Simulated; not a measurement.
# Bands, cutoff and cost in G0W0 for As2O3 (layers cut from the bulk crystal), part 2 of 2

How do accuracy and time trade against each other in G0W0 on As2O3 (layers cut from the bulk crystal)?

G0W0 on PBE, plane waves, PAW; PAW set soft_1. Known limits of the many-body steps: not at the basis limit; coarse mesh for a sheet; no spin-orbit coupling.

So far. Step 2 (117 empty bands, screening to 13.5 eV): The gap on the mesh goes from 3.97 eV to 7.31 eV, a correction of +3.34 eV, though a band edge has moved to another state. Step 3 (332 empty bands, screening to 27 eV): Against the run with 2×4×1 mesh, 117 empty bands, screening to 13.5 eV, PAW set soft_1 files, the gap moves by −0.50 eV.

## 4. 715 empty bands, screening to 45 eV

File input.yaml:

```yaml
crystal:
  lattice:
    - [8.1980617427, 0.0, 0.0]
    - [0.0, 4.6331604154, 0.0]
    - [0.0, 0.0, 27.5]
  atoms:
    - { symbol: As, position: [0.9488585747, 0.2116722287, 0.4605879361] }
    - { symbol: O, position: [0.1648331314, 0.1516713201, 0.4609818507] }
    - { symbol: O, position: [0.8767442571, 0.8543001916, 0.4772318973] }
    - { symbol: As, position: [0.5269212276, 0.6654446522, 0.4830646808] }
    - { symbol: O, position: [0.4713714786, 0.0441316074, 0.4865871323] }
    - { symbol: O, position: [0.3421023774, 0.5441316074, 0.5134128677] }
    - { symbol: As, position: [0.2865526284, 0.1654446522, 0.5169353192] }
    - { symbol: O, position: [0.9367295989, 0.3543001916, 0.5227681027] }
    - { symbol: O, position: [0.6486407246, 0.6516713201, 0.5390181493] }
    - { symbol: As, position: [0.8646152813, 0.7116722287, 0.5394120639] }
  periodic: [true, true, false]
kpoints:
  mp_grid: { grid: [2, 4, 1] }
hamiltonian:
  xc: pbe
  pseudopotentials: { kind: paw, paw: { folder: soft_1 } }
scf:
  occupations: { method: fixed }
  convergence: { dr2_threshold: 1.0e-10 }
gw:
  n_empty_bands: 715
  ecut_chi: 45.0
  qp_bands: [v3, c3]
  qp_kpoints: band_edges
  screening: { model: contour_deformation }
```

Command:

```console
$ dft run input.yaml --threads 4 --pin off --max-ram 17510MiB --backend cpu --events-out ev --progress --plain --runs-dir out
```

Numbers of over 12 decimals in the logs are rounded to 6 here.

Log:

```text
[...]
Crystal: 10 atoms, lattice volume = 1044.531 Å³
Basis set: ecut = 420 eV, 20439 PW (Γ)
Bands: 58, of which v1, the nominal top of the filled ones, is band 48 counted from 1 (47 counted from 0)
Symmetry: 2 space group operations
[...]
k-points: 6 of 8 (time reversal used)
[...]
1    47     -6.9515   -23.1797     3.2885   -18.8079  0.7776    -8.0548    -8.0347  root
[...]
5    48     -6.7872   -22.8187     3.1120   -18.6278  0.7807    -7.8854    -7.8660  root
     5    49     -1.9958    -9.1613    -2.8345   -13.5896  0.8244    -0.3662    -0.4020  root
     5    50     -1.9958    -9.1613    -2.8345   -13.5896  0.8244    -0.3662    -0.4020  root
     5    51     -1.6362    -9.4644    -2.7675   -13.9080  0.8202     0.0836     0.0399  root
[key lines of the parts left out:]
SCF converged after 13 iterations
Free energy (F): -22826.297984 eV
Fermi energy:    -6.189345 eV
```

Run time: 14 min. Hardware: 4 threads of Arm Neoverse V1, shared host; peak memory 13 GiB.

Numbers from this step:

```yaml
bands_summed: 763
plane_waves_in_the_screening_matrix: 739
g0w0_gap_on_the_mesh: 6.605 eV
k_of_the_valence_top: 0, 0, 0
k_of_the_conduction_bottom: -0.5, 0, 0
starting_gap_on_the_mesh: 3.971 eV
least_direct_g0w0_gap_on_the_computed_points: 6.659 eV
```

Against the run with 2×4×1 mesh, 332 empty bands, screening to 27 eV, PAW set soft_1 files, the gap moves by −0.20 eV.

## 5. Changing the k mesh: 2×2×1 mesh, 332 empty bands, screening to 27 eV, PAW set soft_1 files

Only the mesh changes. It samples the long-range screening, which converges on its own terms. Bands and cutoff differ from the step before, so it is read against an earlier run that matches them.

input.yaml, as its differences from that of step 4:

```diff
@@ -18,3 +18,3 @@
 kpoints:
-  mp_grid: { grid: [2, 4, 1] }
+  mp_grid: { grid: [2, 2, 1] }
 hamiltonian:
@@ -24,6 +24,5 @@
   occupations: { method: fixed }
-  convergence: { dr2_threshold: 1.0e-10 }
 gw:
-  n_empty_bands: 715
-  ecut_chi: 45.0
+  n_empty_bands: 332
+  ecut_chi: 27.0
   qp_bands: [v3, c3]
```

Log:

```text
[...]
Crystal: 10 atoms, lattice volume = 1044.531 Å³
Basis set: ecut = 420 eV, 20439 PW (Γ)
Bands: 58, of which v1, the nominal top of the filled ones, is band 48 counted from 1 (47 counted from 0)
Symmetry: 2 space group operations
[...]
k-points: 4
[...]
1    47     -6.7928   -22.6333     2.9693   -18.5434  0.7928    -7.9349    -7.9133  root
[...]
3    48     -6.7950   -22.8024     3.0445   -18.6186  0.7922    -7.9568    -7.9343  root
     3    49     -2.0023    -9.1243    -2.7502   -13.5898  0.8269    -0.2416    -0.2870  root
     3    50     -2.0023    -9.1243    -2.7502   -13.5898  0.8269    -0.2416    -0.2870  root
     3    51     -1.6405    -9.4434    -2.6819   -13.9091  0.8246     0.1965     0.1433  root
[key lines of the parts left out:]
SCF converged after 10 iterations
Free energy (F): -22826.336935 eV
Fermi energy:    -6.197691 eV
```

Run time: 83 s. Hardware: 4 threads; peak memory 4.5 GiB; 5.4 min of CPU time.

This step gave:

```yaml
bands_summed: 380
plane_waves_in_the_screening_matrix: 307
g0w0_gap_on_the_mesh: 6.804 eV
k_of_the_valence_top: 0, 0, 0
k_of_the_conduction_bottom: -0.5, 0, 0
starting_gap_on_the_mesh: 3.977 eV
least_direct_g0w0_gap_on_the_computed_points: 6.853 eV
```

Against the run with 2×4×1 mesh, 332 empty bands, screening to 27 eV, PAW set soft_1 files, the gap moves by −0.006 eV.

## 6. The runs together

Times are wall times on 4 threads of Arm Neoverse V1, shared host, good to a factor of about two.

| mesh | files | frequency | bands summed | cutoff (eV) | start (eV) | G0W0 (eV) | time | host memory (GiB) |
| --- | --- | --- | --- | --- | --- | --- | --- | --- |
| 2×4×1 | PAW set soft_1 | contour deformation | 165 | 13.5 | 3.971 | 7.315 | 82 s | 3.3 |
| 2×4×1 | PAW set soft_1 | contour deformation | 380 | 27 | 3.971 | 6.810 | 3.7 min | 7.4 |
| 2×4×1 | PAW set soft_1 | contour deformation | 763 | 45 | 3.971 | 6.605 | 14 min | 13 |
| 2×2×1 | PAW set soft_1 | contour deformation | 380 | 27 | 3.977 | 6.804 | 83 s | 4.5 |

The parts of the quasiparticle energy at the two band edges (eV; QP = start + Σx + Σc − Vxc):

| run | edge | start | Σx | Σc | Vxc | Z | QP |
| --- | --- | --- | --- | --- | --- | --- | --- |
| 165 bands | valence top | -6.19 | -22.45 | 2.42 | -18.76 | 0.82 | -7.46 |
| 165 bands | conduction bottom | -2.19 | -8.72 | -2.47 | -13.23 | 0.84 | -0.15 |
| 380 bands | valence top | -6.19 | -22.45 | 2.65 | -18.76 | 0.80 | -7.23 |
| 380 bands | conduction bottom | -2.19 | -8.72 | -2.74 | -13.23 | 0.83 | -0.42 |
| 763 bands | valence top | -6.19 | -22.45 | 2.71 | -18.76 | 0.79 | -7.17 |
| 763 bands | conduction bottom | -2.19 | -8.72 | -2.89 | -13.23 | 0.83 | -0.57 |

 Where G0W0 reorders the edges (165 bands, 380 bands and 763 bands), the two states listed lie further apart at the start than the starting gap.

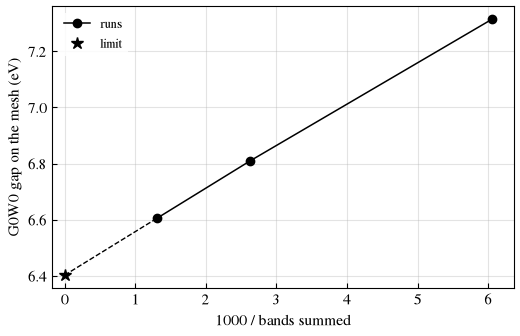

The gap against one over the number of bands; the dashed line carries the two highest rungs to the limit.

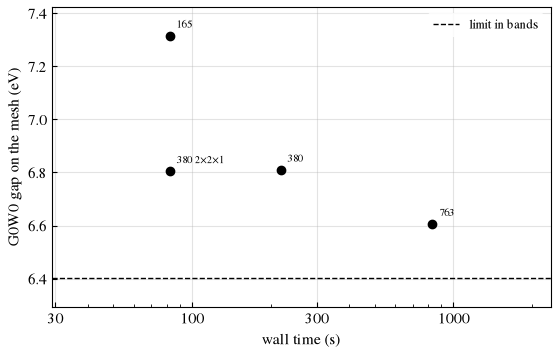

Result against wall time.

## 7. What came out

| Item | Value |
| --- | --- |
| 165 bands, 13.5 eV | 7.315 eV |
| 380 bands, 27 eV | 6.810 eV |
| 763 bands, 45 eV | 6.605 eV |
| estimated limit in bands and cutoff | 6.40 eV |
| mesh and start | 2×4×1, PBE |

A line in one over the bands through the two highest rungs gives 6.40 eV, −0.20 eV from the top rung; the pair below gives 6.42 eV, in fair agreement. The rungs stand 0.91 eV (165 bands), 0.41 eV (380 bands) and 0.20 eV (763 bands) from it. From 165 to 763 bands the gap moves by −0.71 eV while the time grows 10-fold. Σc changes by +0.29 eV at the valence top and −0.42 eV at the conduction bottom, so both edges matter. On the 2×2×1 mesh in place of 2×4×1 the gap differs by −0.01 eV, of which +0.01 eV is already in the start. The mesh in the plane is coarse for a sheet; gap and any exciton binding can still move on denser ones. The many-body steps are scalar-relativistic: spin-orbit coupling is not in them.

[Paths, hosts, dates, memory and timing lines, banners, echoed tables and standing remarks are left out of the program output.]

[Logs are printed without paths, hosts, clocks, repeated set-up lines and the standing remarks that a program may print on its own settings, such as how far it seeks lower states.]

[Runs of the session that timed out or met a known fault of the program may be left out.]

[Cells called generated may have been cut or substituted from an entry of the Crystallography Open Database or the Materials Project.]

[Hosts, paths, dates, database ids (printed as entryN), source tags and the programs' standing remarks are cut or masked in the printed files.]
